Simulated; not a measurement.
# Electronic density of states of GeS

GeS (space group Cmcm, No. 63), with a = 3.868 Å, b = 11.058 Å and c = 3.862 Å. An LDA calculation by the program (a plane-wave cutoff of 420 eV and 8 × 8 × 8 k-points); the density of states was taken on 12 × 12 × 10 k-points. The curves are smoothed (Gaussian, σ = 0.1 eV). Zero is the top of the valence band.

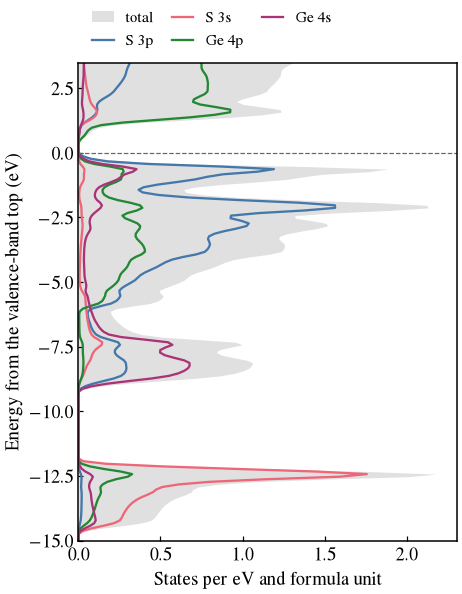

The uppermost 1 eV of the filled states is mostly S 3p (61 %) with Ge 4s (19 %) and Ge 4p (16 %). Above the gap of 0.5 eV, the first 1.5 eV of empty states are mostly Ge 4p (74 %). Two groups of filled states stand apart in the plot, 3.2 eV from each other: 8 electrons per formula unit between −8.9 and 0.0 eV (S 3p leads) and 2 electrons per formula unit between −14.4 and −12.1 eV (S 3s leads).

LDA as a rule gives too small a gap. The structure is taken as given: this run doesn't tell whether it is the form that the compound takes at room conditions.

Measured cost: 5.1 s on 8 threads of Arm Neoverse V2, shared host (SCF and DOS, LDA, GeS, 4 atoms, k-mesh 8×8×8, cutoff 420 eV, dense mesh 12×12×10).
